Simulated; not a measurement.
# ScAl3(100) (Pm-3m bulk, the cell from a database of computed structures, not from a measurement, 5 atomic planes (those closer than 0.6 Å count as one), 8 Å, ScAl-terminated, slab composition Sc3Al7): simulated STM

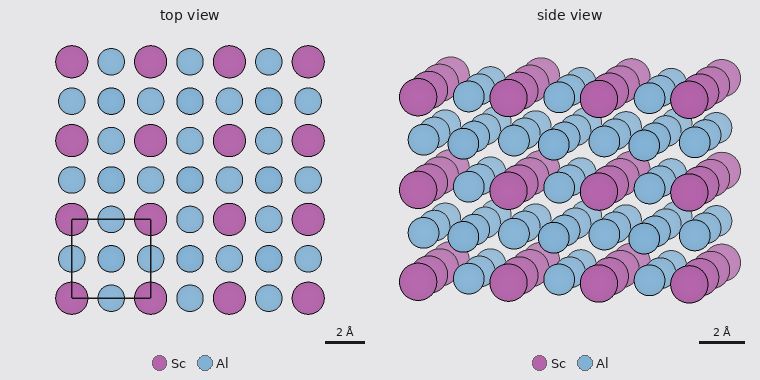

The relaxed structure from above and from the side.

Theory: DFT PBE, scalar-relativistic, plane waves, PAW. Cutoff 420 eV, 18 × 18 k-points, Gaussian smearing 0.1 eV, dipole correction. The slab is a cut without reconstruction beyond its cell, at the source's lattice constants, with its lower half held fixed and the rest relaxed. No spin polarisation. The run warns that the functional's potential is rough in the thin density of the vacuum, where the tip is; weak contrasts and barriers may feel it.

Model: Tersoff–Hamann, s-wave tip, no tip–sample forces. Bias windows are sharp sums over the levels of the k mesh.

```yaml
crystal:
  lattice:
    - [4.08781, 0.00000, 0.00000]
    - [0.00000, 4.08781, 0.00000]
    - [0.00000, 0.00000, 26.17561]
  atoms:
    - { symbol: Sc, position: [0.00000, 0.00000, 0.34383] }
    - { symbol: Al, position: [0.50000, 0.50000, 0.34383] }
    - { symbol: Al, position: [0.00000, 0.50000, 0.42192] }
    - { symbol: Al, position: [0.50000, 0.00000, 0.42192] }
    - { symbol: Sc, position: [0.00000, 0.00000, 0.50197] }
    - { symbol: Al, position: [0.50000, 0.50000, 0.50195] }
    - { symbol: Al, position: [0.00000, 0.50000, 0.58215] }
    - { symbol: Al, position: [0.50000, 0.00000, 0.58215] }
    - { symbol: Sc, position: [0.00000, 0.00000, 0.66148] }
    - { symbol: Al, position: [0.50000, 0.50000, 0.65732] }
```

## 1. One image

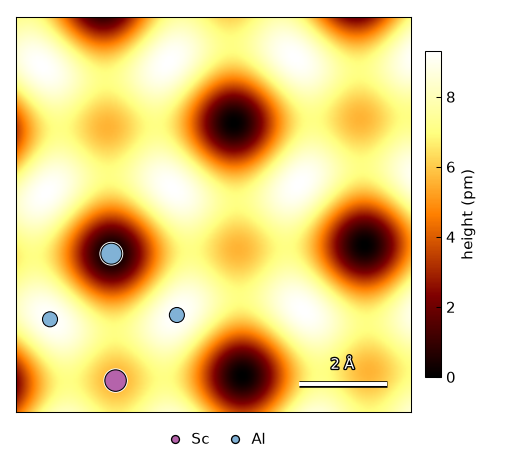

Constant-current image at a set point of 2.2 × 10⁻⁵ e/Å³ of this surface, sample bias −0.25 V. The atoms seen from above are drawn over one corner (deeper ones smaller).

Which atoms or sites appear bright, which dark, and how strong is the contrast?

Answer. The brightest spots lie over the sites above the Al atoms 2.1 Å below the top plane; the darkest points are over the top Al atoms. The corrugation is 9 pm at a mean tip height of 4.0 Å. So weak a contrast (9 pm) depends on the k-mesh and on the tip.

## 2. Approach curves

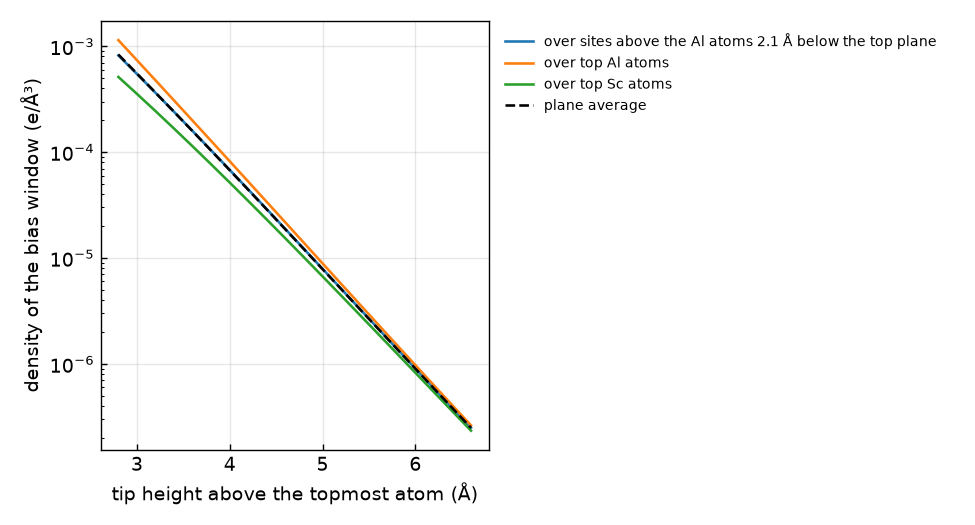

Approach curves over this surface at a sample bias of −1.00 V.

How fast does the current decay, and what apparent barrier height does that imply?

Answer. Near 4 Å the plane average falls as exp(−2.13 z/Å), a factor of 8.4 per ångström, which gives an apparent barrier of 4.3 eV (0.952 eV Å² times the slope squared). The vacuum level lies 3.68 eV above zero bias. The apparent barrier is above 3.68 eV. At 4 Å the 0.25 eV of states nearest the highest filled state carry 32 % of the density.

## 3. States by depth

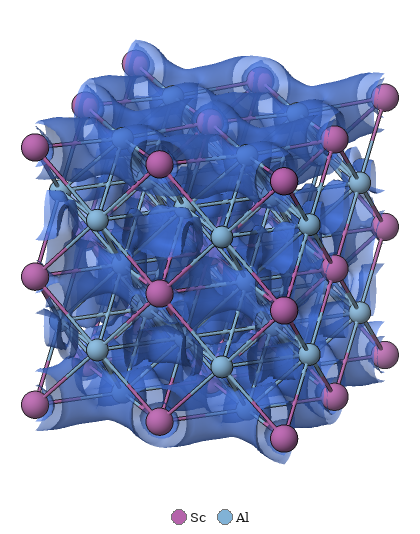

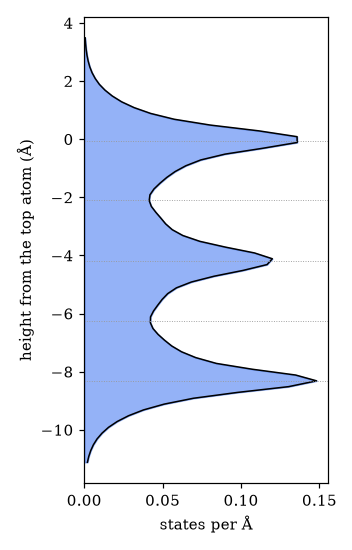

Density of all states between −0.50 and −0.25 eV (zero: the Fermi level) of this surface: blue isosurface at 4.1 × 10⁻³ e/Å³, seen from the side, tilted, and the full density summed over planes, the part near the nuclei included (dotted lines mark the atomic planes).

The first picture shows the smooth PAW orbitals' density alone, which lacks about 13 % of these states' charge, near the nuclei; the shares below count all of it.

Where in the slab do these states sit?

Answer. The window holds 0.8 states per cell. Shares by plane (space cut midway between planes), top to bottom: ScAl 26 %, Al (2 atoms) 12 %, ScAl 22 %, Al (2 atoms) 13 %, ScAl 26 %; the outer planes' shares include the vacuum, and density in a gap between layers is shared out between the planes on either side. The outer planes of both faces hold more than their share.

## 4. Bias series

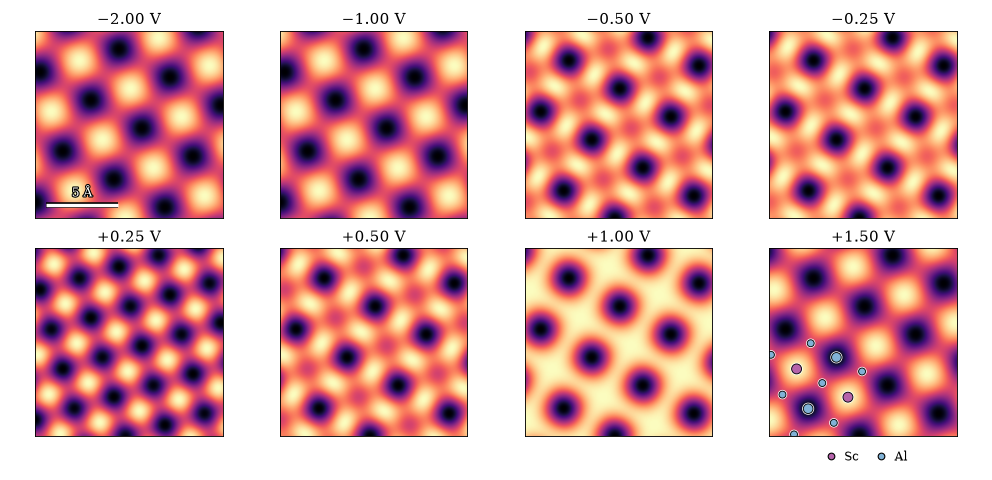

Constant-current images of this surface at 8 sample biases, each on its own colour scale; the last has the atoms seen from above drawn over one corner (deeper ones smaller).

How do the images change with bias?

Answer.
```csv
bias,set point (e/Å³),corrugation,brightest over
−2.00 V,4.0 × 10⁻⁵,19 pm,top Al atoms
−1.00 V,2.3 × 10⁻⁵,17 pm,top Al atoms
−0.50 V,1.3 × 10⁻⁵,4 pm,sites above the Al atoms 2.1 Å below the top plane
−0.25 V,8.0 × 10⁻⁶,6 pm,sites above the Al atoms 2.1 Å below the top plane
+0.25 V,8.8 × 10⁻⁶,8 pm,sites above the Al atoms 2.1 Å below the top plane
+0.50 V,2.2 × 10⁻⁵,11 pm,sites above the Al atoms 2.1 Å below the top plane
+1.00 V,6.1 × 10⁻⁵,13 pm,top Sc atoms
+1.50 V,2.2 × 10⁻⁴,28 pm,top Sc atoms
```

The slab has states at the Fermi level, so this model gives a current down to small biases. Its work function (top face) is 3.68 eV.

The weakest contrasts here depend on the k mesh and on the tip.

Cost: of two timed runs behind this (inputs of 10 atoms), the shorter needed 56 s of wall time and the longer 2.7 min, on one thread of Arm Neoverse V1. Of these: PBE relaxation, 56 s. Launch command: `dft run input.yaml --threads 1 --pin off --max-ram 2211MiB --backend cpu --events-out ev --progress --plain --runs-dir out`. The hosts were shared, and the program was a development build.
